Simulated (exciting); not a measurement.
# The Al K absorption edge of AlN, electron and core hole interacting

AlN, cubic, space group F4̄3m (No. 216), with a = 4.368 Å. The absorbing Al atom has four N at 1.89 Å as nearest neighbours. The Al K edge comes from the Bethe–Salpeter equation on PBE bands in exciting, an all-electron program, with 11 empty bands on 6 × 6 × 6 k-points and a Lorentzian half width of 0.45 eV. The legend names which part of the interaction between the excited electron and the core hole is kept.

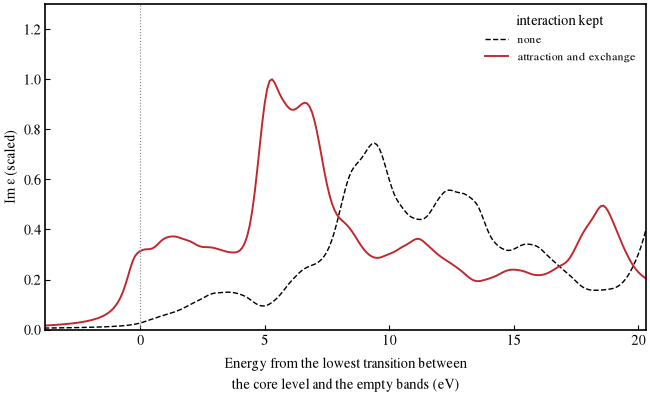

In the range drawn the curve without any interaction is highest at 9.4 eV, the one with the full interaction at 5.3 eV. Of the absorption drawn, the part below 3 eV rises from 5 to 16 %: the attraction between the electron and the hole moves weight down. The first bright line lies 0.3 eV below the plot's zero, too little on such a mesh to tell whether the core hole binds the electron. On 216 k-points such energies aren't converged. AlN normally takes another structure (P6₃mc).

Unless a measurement is named, the values are calculated.

Wall times in the study that this comes from, which may hold more runs than are used here (exciting, PBE, LAPW, AlN, 2 atoms, k-mesh 6×6×6), on shared hosts:

| run | empty bands | hardware | runs | wall time |
| --- | --- | --- | --- | --- |
| SCF | – | 2 MPI ranks of Arm Neoverse V2 | 2 | 15 to 16 s each |
| core-level BSE | 11 | 2 MPI ranks of Arm Neoverse V2 | 1 | 19 min |
| independent-particle core spectrum, from stored matrix elements | 11 | 2 threads of Arm Neoverse V2 | 1 | 1.5 s |

Each time is that of one step. Some steps read the files of earlier runs, which need not all be listed here.
